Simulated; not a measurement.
**LiH2+ (triplet): B2PLYP, RPA-PBE over a scan of the scale of all distances, cc-pVQZ**

How well do these functionals follow the top wave-function level for LiH2+ (triplet) over a scan of the scale of all distances?

Method: cc-pVQZ, all electrons in the functionals, frozen cores in the correlation of double hybrids and RPA; program: unnamed code, Gaussian basis.

To be run: B2PLYP, RPA-PBE, at 0.875; 1.000; 1.140; 1.287; 1.524; 1.731; 1.986; 2.409.

22 further runs of the same task are left out: 20 that didn't finish, 2 set aside as unsound or not needed. Runs told in other sessions of the task aren't counted.

### 1 The geometry

The geometry derives from a PBE0/def2-TZVP stationary point (not a proven minimum). All distances are scaled together.

3 atoms, charge 1, spin multiplicity 3.

Atoms are counted from 1 here; the program's logs count them from 0.

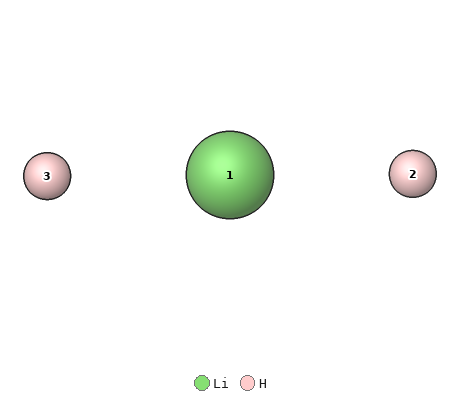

The geometry (lithium green, hydrogen pink); atoms are numbered from 1 in the order of the file.

No dispersion term is added.

The geometry shown and the zero of energy belong to the point 1.000. The yardstick, UCCSD(T), and other wave-function levels (R restricted, U unrestricted, valence and pair active spaces) come from earlier runs.

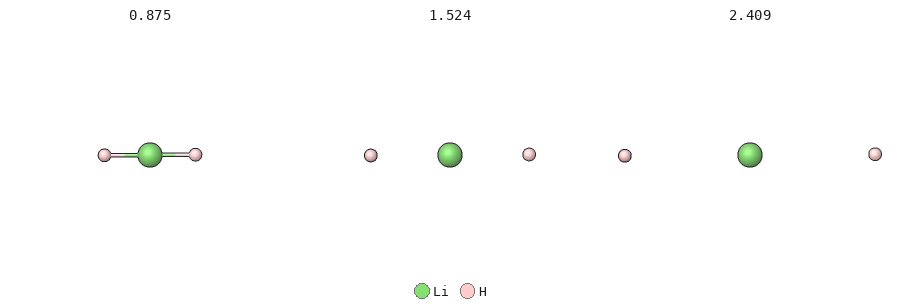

Three points of the scan; sticks are drawn by distance.

### 2 B2PLYP, 0.875

The input, in.yaml:

```yaml
crystal:
  periodic: [false, false, false]
  atoms:
    - {symbol: Li, position_ang: [0.000000, 0.000000, 0.000000]}
    - {symbol: H, position_ang: [0.000000, 0.000000, -1.988561]}
    - {symbol: H, position_ang: [0.000000, 0.000000, 1.988561]}
basis:
  gaussian: {orbitals: cc-pVQZ}
total_charge: 1
magnetization: {spin_polarized: true, initial_magnetization: 2}
hamiltonian: {xc: {name: B2PLYP}}
correlation: {electrons: outside_noble_gas}
```

On the command line:

```console
> dft run in.yaml --threads 1 --pin off --events-out ev --progress --plain --max-ram 2393MiB
```

The program printed:

```text
Functional definition: B2PLYP
  name "B2PLYP"
  cite "Grimme, J. Chem. Phys. 124, 034108 (2006) doi:10.1063/1.2148954"
  cite "Becke, Phys. Rev. A 38, 3098 (1988) doi:10.1103/PhysRevA.38.3098"
  cite "Lee, Yang & Parr, Phys. Rev. B 37, 785 (1988) doi:10.1103/PhysRevB.37.785"
  parameter a = 0.53
  parameter c = 0.27
  exchange = (1 - a)*b88_x + a*exact_x
  correlation = (1 - c)*lyp_c + c*(mp2_os + mp2_ss)
634 factors; integrals over basis functions are off by at most 9.8e-4 eV
mean field evaluation 1: about -225.1069 eV, gradient 2.2e0 eV
mean field evaluation 2: about -225.1068 eV, gradient 2.2e0 eV
mean field evaluation 4: about -225.1999 eV, gradient 1.5e-2 eV
mean field evaluation 8: about -225.1998 eV, gradient 2.6e-4 eV
mean field -225.19984286 eV, -8.2759415792 hartree, gradient 2.1e-6 eV, S^2 2.000006; 0 other end points of the search recorded, 0 dependent functions left out
1 core orbitals not correlated: weight in the atoms' cores, before any rotation towards them, 1.000 or more for the frozen orbitals, at most 0.000 for the correlated occupied ones
reference -225.19999074 eV, -8.2759470137 hartree; 2, 0 occupied and 112, 114 virtual orbitals, 634 factors
second order -0.00208312 eV of doubles, -0.00000000 eV of singles
Total energy: -225.20055318 eV, -8.2759676831 hartree
```

Wall time 1.4 s (1 thread of Arm Neoverse V2, shared host).

From the report: ⟨S²⟩ of the determinant 2.000 (pure triplet: 2.00).

### 3 B2PLYP, 1.000

Edit in.yaml of step 2 so:

```diff
@@ -4,4 +4,4 @@
     - {symbol: Li, position_ang: [0.000000, 0.000000, 0.000000]}
-    - {symbol: H, position_ang: [0.000000, 0.000000, -1.988561]}
-    - {symbol: H, position_ang: [0.000000, 0.000000, 1.988561]}
+    - {symbol: H, position_ang: [0.000000, 0.000000, -2.272641]}
+    - {symbol: H, position_ang: [0.000000, 0.000000, 2.272641]}
 basis:
```

Same command.

The program printed (excerpt; [...] marks lines left out):

```text
Functional definition: B2PLYP
  name "B2PLYP"
  cite "Grimme, J. Chem. Phys. 124, 034108 (2006) doi:10.1063/1.2148954"
  cite "Becke, Phys. Rev. A 38, 3098 (1988) doi:10.1103/PhysRevA.38.3098"
  cite "Lee, Yang & Parr, Phys. Rev. B 37, 785 (1988) doi:10.1103/PhysRevB.37.785"
[...]
634 factors; integrals over basis functions are off by at most 9.1e-4 eV
[...]
mean field -225.23179882 eV, -8.2771159391 hartree, gradient 2.3e-6 eV, S^2 2.000003; 0 other end points of the search recorded, 0 dependent functions left out
1 core orbitals not correlated: weight in the atoms' cores, before any rotation towards them, 1.000 or more for the frozen orbitals, at most 0.000 for the correlated occupied ones
reference -225.23194929 eV, -8.2771214688 hartree; 2, 0 occupied and 112, 114 virtual orbitals, 634 factors
second order -0.00117783 eV of doubles, -0.00000000 eV of singles
Total energy: -225.23226730 eV, -8.2771331555 hartree
```

It took 1.4 s on 1 thread of Arm Neoverse V2, shared host.

From the report: ⟨S²⟩ of the determinant 2.000 (pure triplet: 2.00).

### 4 B2PLYP, 1.140

Edit in.yaml of step 3 so:

```diff
@@ -4,4 +4,4 @@
     - {symbol: Li, position_ang: [0.000000, 0.000000, 0.000000]}
-    - {symbol: H, position_ang: [0.000000, 0.000000, -2.272641]}
-    - {symbol: H, position_ang: [0.000000, 0.000000, 2.272641]}
+    - {symbol: H, position_ang: [0.000000, 0.000000, -2.590811]}
+    - {symbol: H, position_ang: [0.000000, 0.000000, 2.590811]}
 basis:
```

The command is unchanged.

The program printed (excerpt; [...] marks lines left out):

```text
Functional definition: B2PLYP
  name "B2PLYP"
  cite "Grimme, J. Chem. Phys. 124, 034108 (2006) doi:10.1063/1.2148954"
  cite "Becke, Phys. Rev. A 38, 3098 (1988) doi:10.1103/PhysRevA.38.3098"
  cite "Lee, Yang & Parr, Phys. Rev. B 37, 785 (1988) doi:10.1103/PhysRevB.37.785"
[...]
630 factors; integrals over basis functions are off by at most 1.3e-3 eV
[...]
mean field -225.17411405 eV, -8.2749960628 hartree, gradient 2.4e-6 eV, S^2 2.000001; 0 other end points of the search recorded, 0 dependent functions left out
1 core orbitals not correlated: weight in the atoms' cores, before any rotation towards them, 1.000 or more for the frozen orbitals, at most 0.000 for the correlated occupied ones
reference -225.17426934 eV, -8.2750017698 hartree; 2, 0 occupied and 112, 114 virtual orbitals, 630 factors
second order -0.00059126 eV of doubles, -0.00000000 eV of singles
Total energy: -225.17442899 eV, -8.2750076365 hartree
```

It took 1.3 s on 1 thread of Arm Neoverse V2, shared host.

From the report: ⟨S²⟩ of the determinant 2.000 (pure triplet: 2.00).

From 1.000: +1.3 kcal/mol.

### 5 B2PLYP, 1.287

Edit in.yaml of step 4 so:

```diff
@@ -4,4 +4,4 @@
     - {symbol: Li, position_ang: [0.000000, 0.000000, 0.000000]}
-    - {symbol: H, position_ang: [0.000000, 0.000000, -2.590811]}
-    - {symbol: H, position_ang: [0.000000, 0.000000, 2.590811]}
+    - {symbol: H, position_ang: [0.000000, 0.000000, -2.924889]}
+    - {symbol: H, position_ang: [0.000000, 0.000000, 2.924889]}
 basis:
```

Same command.

The program printed (excerpt; [...] marks lines left out):

```text
Functional definition: B2PLYP
  name "B2PLYP"
  cite "Grimme, J. Chem. Phys. 124, 034108 (2006) doi:10.1063/1.2148954"
  cite "Becke, Phys. Rev. A 38, 3098 (1988) doi:10.1103/PhysRevA.38.3098"
  cite "Lee, Yang & Parr, Phys. Rev. B 37, 785 (1988) doi:10.1103/PhysRevB.37.785"
[...]
626 factors; integrals over basis functions are off by at most 1.3e-3 eV
[...]
mean field -225.10044335 eV, -8.2722887144 hartree, gradient 2.5e-6 eV, S^2 2.000000; 0 other end points of the search recorded, 0 dependent functions left out
1 core orbitals not correlated: weight in the atoms' cores, before any rotation towards them, 1.000 or more for the frozen orbitals, at most 0.000 for the correlated occupied ones
reference -225.10060299 eV, -8.2722945812 hartree; 2, 0 occupied and 112, 114 virtual orbitals, 626 factors
second order -0.00026901 eV of doubles, -0.00000000 eV of singles
Total energy: -225.10067562 eV, -8.2722972504 hartree
```

Run time: 1.3 s. Hardware: 1 thread of Arm Neoverse V2, shared host.

From the report: ⟨S²⟩ of the determinant 2.000 (pure triplet: 2.00).

From 1.000: +3.0 kcal/mol.

### 6 B2PLYP, 1.524

Edit in.yaml of step 5 so:

```diff
@@ -4,4 +4,4 @@
     - {symbol: Li, position_ang: [0.000000, 0.000000, 0.000000]}
-    - {symbol: H, position_ang: [0.000000, 0.000000, -2.924889]}
-    - {symbol: H, position_ang: [0.000000, 0.000000, 2.924889]}
+    - {symbol: H, position_ang: [0.000000, 0.000000, -3.463505]}
+    - {symbol: H, position_ang: [0.000000, 0.000000, 3.463505]}
 basis:
```

Launched as before.

The program printed (excerpt; [...] marks lines left out):

```text
Functional definition: B2PLYP
  name "B2PLYP"
  cite "Grimme, J. Chem. Phys. 124, 034108 (2006) doi:10.1063/1.2148954"
  cite "Becke, Phys. Rev. A 38, 3098 (1988) doi:10.1103/PhysRevA.38.3098"
  cite "Lee, Yang & Parr, Phys. Rev. B 37, 785 (1988) doi:10.1103/PhysRevB.37.785"
[...]
626 factors; integrals over basis functions are off by at most 7.8e-4 eV
[...]
mean field -225.01594430 eV, -8.2691834318 hartree, gradient 1.6e-6 eV, S^2 2.000000; 0 other end points of the search recorded, 0 dependent functions left out
1 core orbitals not correlated: weight in the atoms' cores, before any rotation towards them, 1.000 or more for the frozen orbitals, at most 0.000 for the correlated occupied ones
reference -225.01611103 eV, -8.2691895590 hartree; 2, 0 occupied and 112, 114 virtual orbitals, 626 factors
second order -0.00006988 eV of doubles, -0.00000000 eV of singles
Total energy: -225.01612990 eV, -8.2691902523 hartree
```

Wall time 1.3 s (1 thread of Arm Neoverse V2, shared host).

From the report: ⟨S²⟩ of the determinant 2.000 (pure triplet: 2.00).

From 1.000: +5.0 kcal/mol.

### 7 B2PLYP, 1.731

Edit in.yaml of step 6 so:

```diff
@@ -4,4 +4,4 @@
     - {symbol: Li, position_ang: [0.000000, 0.000000, 0.000000]}
-    - {symbol: H, position_ang: [0.000000, 0.000000, -3.463505]}
-    - {symbol: H, position_ang: [0.000000, 0.000000, 3.463505]}
+    - {symbol: H, position_ang: [0.000000, 0.000000, -3.933942]}
+    - {symbol: H, position_ang: [0.000000, 0.000000, 3.933942]}
 basis:
```

The command is unchanged.

The program printed (excerpt; [...] marks lines left out):

```text
Functional definition: B2PLYP
  name "B2PLYP"
  cite "Grimme, J. Chem. Phys. 124, 034108 (2006) doi:10.1063/1.2148954"
  cite "Becke, Phys. Rev. A 38, 3098 (1988) doi:10.1103/PhysRevA.38.3098"
  cite "Lee, Yang & Parr, Phys. Rev. B 37, 785 (1988) doi:10.1103/PhysRevB.37.785"
[...]
626 factors; integrals over basis functions are off by at most 8.3e-4 eV
[...]
mean field -224.97603215 eV, -8.2677166873 hartree, gradient 1.3e-6 eV, S^2 2.000000; 0 other end points of the search recorded, 0 dependent functions left out
1 core orbitals not correlated: weight in the atoms' cores, before any rotation towards them, 1.000 or more for the frozen orbitals, at most 0.000 for the correlated occupied ones
reference -224.97620920 eV, -8.2677231937 hartree; 2, 0 occupied and 112, 114 virtual orbitals, 626 factors
second order -0.00002261 eV of doubles, -0.00000000 eV of singles
Total energy: -224.97621530 eV, -8.2677234181 hartree
```

Run time: 1.2 s. Hardware: 1 thread of Arm Neoverse V2, shared host.

From the report: ⟨S²⟩ of the determinant 2.000 (pure triplet: 2.00).

From 1.000: +5.9 kcal/mol.

### 8 B2PLYP, 1.986

Edit in.yaml of step 7 so:

```diff
@@ -4,4 +4,4 @@
     - {symbol: Li, position_ang: [0.000000, 0.000000, 0.000000]}
-    - {symbol: H, position_ang: [0.000000, 0.000000, -3.933942]}
-    - {symbol: H, position_ang: [0.000000, 0.000000, 3.933942]}
+    - {symbol: H, position_ang: [0.000000, 0.000000, -4.513465]}
+    - {symbol: H, position_ang: [0.000000, 0.000000, 4.513465]}
 basis:
```

Launched as before.

The program printed (excerpt; [...] marks lines left out):

```text
Functional definition: B2PLYP
  name "B2PLYP"
  cite "Grimme, J. Chem. Phys. 124, 034108 (2006) doi:10.1063/1.2148954"
  cite "Becke, Phys. Rev. A 38, 3098 (1988) doi:10.1103/PhysRevA.38.3098"
  cite "Lee, Yang & Parr, Phys. Rev. B 37, 785 (1988) doi:10.1103/PhysRevB.37.785"
[...]
626 factors; integrals over basis functions are off by at most 7.4e-4 eV
[...]
mean field -224.95104263 eV, -8.2667983392 hartree, gradient 1.4e-6 eV, S^2 2.000000; 0 other end points of the search recorded, 0 dependent functions left out
1 core orbitals not correlated: weight in the atoms' cores, before any rotation towards them, 1.000 or more for the frozen orbitals, at most 0.000 for the correlated occupied ones
reference -224.95123687 eV, -8.2668054777 hartree; 2, 0 occupied and 112, 114 virtual orbitals, 626 factors
second order -0.00000667 eV of doubles, -0.00000000 eV of singles
Total energy: -224.95123868 eV, -8.2668055439 hartree
```

Run time: 1.2 s. Hardware: 1 thread of Arm Neoverse V2, shared host.

From the report: ⟨S²⟩ of the determinant 2.000 (pure triplet: 2.00).

From 1.000: +6.5 kcal/mol.

### 9 B2PLYP, 2.409

Edit in.yaml of step 8 so:

```diff
@@ -4,4 +4,4 @@
     - {symbol: Li, position_ang: [0.000000, 0.000000, 0.000000]}
-    - {symbol: H, position_ang: [0.000000, 0.000000, -4.513465]}
-    - {symbol: H, position_ang: [0.000000, 0.000000, 4.513465]}
+    - {symbol: H, position_ang: [0.000000, 0.000000, -5.474792]}
+    - {symbol: H, position_ang: [0.000000, 0.000000, 5.474792]}
 basis:
```

Same command.

The program printed (excerpt; [...] marks lines left out):

```text
Functional definition: B2PLYP
  name "B2PLYP"
  cite "Grimme, J. Chem. Phys. 124, 034108 (2006) doi:10.1063/1.2148954"
  cite "Becke, Phys. Rev. A 38, 3098 (1988) doi:10.1103/PhysRevA.38.3098"
  cite "Lee, Yang & Parr, Phys. Rev. B 37, 785 (1988) doi:10.1103/PhysRevB.37.785"
[...]
626 factors; integrals over basis functions are off by at most 8.9e-4 eV
[...]
mean field -224.93476559 eV, -8.2662001692 hartree, gradient 5.9e-6 eV, S^2 2.000000; 0 other end points of the search recorded, 0 dependent functions left out
1 core orbitals not correlated: weight in the atoms' cores, before any rotation towards them, 1.000 or more for the frozen orbitals, at most 0.000 for the correlated occupied ones
reference -224.93498483 eV, -8.2662082260 hartree; 2, 0 occupied and 112, 114 virtual orbitals, 626 factors
second order -0.00000130 eV of doubles, -0.00000000 eV of singles
Total energy: -224.93498518 eV, -8.2662082390 hartree
```

Wall time 1.1 s (1 thread of Arm Neoverse V2, shared host).

From the report: ⟨S²⟩ of the determinant 2.000 (pure triplet: 2.00).

From 1.000: +6.9 kcal/mol.

### 10 RPA-PBE, 0.875

The input, in.yaml:

```yaml
crystal:
  periodic: [false, false, false]
  atoms:
    - {symbol: Li, position_ang: [0.000000, 0.000000, 0.000000]}
    - {symbol: H, position_ang: [0.000000, 0.000000, -1.988561]}
    - {symbol: H, position_ang: [0.000000, 0.000000, 1.988561]}
basis:
  gaussian: {orbitals: cc-pVQZ}
total_charge: 1
magnetization: {spin_polarized: true, initial_magnetization: 2}
hamiltonian: {xc: {name: PBE}}
correlation: {method: rpa, electrons: outside_noble_gas}
```

Launched as before.

The program printed:

```text
Functional definition: PBE
  name "PBE"
  cite "Perdew, Burke & Ernzerhof, Phys. Rev. Lett. 77, 3865 (1996) doi:10.1103/PhysRevLett.77.3865"
  parent pbe
  parameter kappa = 0.804
  parameter beta = 0.06672455060314922
  exchange = pbe_x(kappa = kappa, mu = beta*pi^2/3)
  correlation = pbe_c(beta = beta)
634 factors; integrals over basis functions are off by at most 9.8e-4 eV
mean field evaluation 1: about -224.8331 eV, gradient 3.1e0 eV
mean field evaluation 2: about -224.8325 eV, gradient 3.1e0 eV
mean field evaluation 4: about -224.9401 eV, gradient 4.7e-2 eV
mean field evaluation 8: about -224.9401 eV, gradient 4.5e-4 eV
mean field -224.94010257 eV, -8.2663962994 hartree, gradient 6.4e-6 eV, S^2 2.000002; 0 other end points of the search recorded, 0 dependent functions left out
1 core orbitals not correlated: weight in the atoms' cores, before any rotation towards them, 1.000 or more for the frozen orbitals, at most 0.000 for the correlated occupied ones
reference -224.24997100 eV, -8.2410344323 hartree; 2, 0 occupied and 112, 114 virtual orbitals, 634 factors
Total energy: -225.36679052 eV, -8.2820767924 hartree
```

Wall time 1.5 s (1 thread of Arm Neoverse V2, shared host).

From the report: ⟨S²⟩ of the determinant 2.000 (pure triplet: 2.00).

### 11 RPA-PBE, 1.000

Edit in.yaml of step 10 so:

```diff
@@ -4,4 +4,4 @@
     - {symbol: Li, position_ang: [0.000000, 0.000000, 0.000000]}
-    - {symbol: H, position_ang: [0.000000, 0.000000, -1.988561]}
-    - {symbol: H, position_ang: [0.000000, 0.000000, 1.988561]}
+    - {symbol: H, position_ang: [0.000000, 0.000000, -2.272641]}
+    - {symbol: H, position_ang: [0.000000, 0.000000, 2.272641]}
 basis:
```

Same command.

The program printed:

```text
Functional definition: PBE
  name "PBE"
  cite "Perdew, Burke & Ernzerhof, Phys. Rev. Lett. 77, 3865 (1996) doi:10.1103/PhysRevLett.77.3865"
  parent pbe
  parameter kappa = 0.804
  parameter beta = 0.06672455060314922
  exchange = pbe_x(kappa = kappa, mu = beta*pi^2/3)
  correlation = pbe_c(beta = beta)
634 factors; integrals over basis functions are off by at most 9.1e-4 eV
mean field evaluation 1: about -224.8533 eV, gradient 3.3e0 eV
mean field evaluation 2: about -224.8527 eV, gradient 3.3e0 eV
mean field evaluation 4: about -224.9872 eV, gradient 4.2e-2 eV
mean field evaluation 8: about -224.9873 eV, gradient 4.1e-4 eV
mean field -224.98725049 eV, -8.2681289538 hartree, gradient 1.6e-6 eV, S^2 2.000001; 0 other end points of the search recorded, 0 dependent functions left out
1 core orbitals not correlated: weight in the atoms' cores, before any rotation towards them, 1.000 or more for the frozen orbitals, at most 0.000 for the correlated occupied ones
reference -224.29271722 eV, -8.2426053267 hartree; 2, 0 occupied and 112, 114 virtual orbitals, 634 factors
Total energy: -225.41524921 eV, -8.2838576164 hartree
```

Run time: 1.5 s. Hardware: 1 thread of Arm Neoverse V2, shared host.

From the report: ⟨S²⟩ of the determinant 2.000 (pure triplet: 2.00).

### 12 RPA-PBE, 1.140

Edit in.yaml of step 11 so:

```diff
@@ -4,4 +4,4 @@
     - {symbol: Li, position_ang: [0.000000, 0.000000, 0.000000]}
-    - {symbol: H, position_ang: [0.000000, 0.000000, -2.272641]}
-    - {symbol: H, position_ang: [0.000000, 0.000000, 2.272641]}
+    - {symbol: H, position_ang: [0.000000, 0.000000, -2.590811]}
+    - {symbol: H, position_ang: [0.000000, 0.000000, 2.590811]}
 basis:
```

Same command.

The program printed:

```text
Functional definition: PBE
  name "PBE"
  cite "Perdew, Burke & Ernzerhof, Phys. Rev. Lett. 77, 3865 (1996) doi:10.1103/PhysRevLett.77.3865"
  parent pbe
  parameter kappa = 0.804
  parameter beta = 0.06672455060314922
  exchange = pbe_x(kappa = kappa, mu = beta*pi^2/3)
  correlation = pbe_c(beta = beta)
630 factors; integrals over basis functions are off by at most 1.3e-3 eV
mean field evaluation 1: about -224.7716 eV, gradient 3.5e0 eV
mean field evaluation 2: about -224.7711 eV, gradient 3.5e0 eV
mean field evaluation 4: about -224.9355 eV, gradient 3.8e-2 eV
mean field evaluation 8: about -224.9354 eV, gradient 3.6e-4 eV
mean field -224.93537379 eV, -8.2662225201 hartree, gradient 7.3e-6 eV, S^2 2.000001; 0 other end points of the search recorded, 0 dependent functions left out
1 core orbitals not correlated: weight in the atoms' cores, before any rotation towards them, 1.000 or more for the frozen orbitals, at most 0.000 for the correlated occupied ones
reference -224.24683016 eV, -8.2409190083 hartree; 2, 0 occupied and 112, 114 virtual orbitals, 630 factors
Total energy: -225.36739454 eV, -8.2820989899 hartree
```

It took 1.5 s on 1 thread of Arm Neoverse V2, shared host.

From the report: ⟨S²⟩ of the determinant 2.000 (pure triplet: 2.00).

From 1.000: +1.1 kcal/mol.

### 13 RPA-PBE, 1.287

Edit in.yaml of step 12 so:

```diff
@@ -4,4 +4,4 @@
     - {symbol: Li, position_ang: [0.000000, 0.000000, 0.000000]}
-    - {symbol: H, position_ang: [0.000000, 0.000000, -2.590811]}
-    - {symbol: H, position_ang: [0.000000, 0.000000, 2.590811]}
+    - {symbol: H, position_ang: [0.000000, 0.000000, -2.924889]}
+    - {symbol: H, position_ang: [0.000000, 0.000000, 2.924889]}
 basis:
```

Same command.

The program printed:

```text
Functional definition: PBE
  name "PBE"
  cite "Perdew, Burke & Ernzerhof, Phys. Rev. Lett. 77, 3865 (1996) doi:10.1103/PhysRevLett.77.3865"
  parent pbe
  parameter kappa = 0.804
  parameter beta = 0.06672455060314922
  exchange = pbe_x(kappa = kappa, mu = beta*pi^2/3)
  correlation = pbe_c(beta = beta)
626 factors; integrals over basis functions are off by at most 1.3e-3 eV
mean field evaluation 1: about -224.6734 eV, gradient 3.6e0 eV
mean field evaluation 2: about -224.6731 eV, gradient 3.6e0 eV
mean field evaluation 4: about -224.8602 eV, gradient 3.5e-2 eV
mean field evaluation 8: about -224.8601 eV, gradient 3.2e-4 eV
mean field -224.86005469 eV, -8.2634545942 hartree, gradient 1.1e-6 eV, S^2 2.000001; 0 other end points of the search recorded, 0 dependent functions left out
1 core orbitals not correlated: weight in the atoms' cores, before any rotation towards them, 1.000 or more for the frozen orbitals, at most 0.000 for the correlated occupied ones
reference -224.18466924 eV, -8.2386346367 hartree; 2, 0 occupied and 112, 114 virtual orbitals, 626 factors
Total energy: -225.29620309 eV, -8.2794827522 hartree
```

Wall time 1.4 s (1 thread of Arm Neoverse V2, shared host).

From the report: ⟨S²⟩ of the determinant 2.000 (pure triplet: 2.00).

From 1.000: +2.7 kcal/mol.

(Part 1 of 2 ends here.)
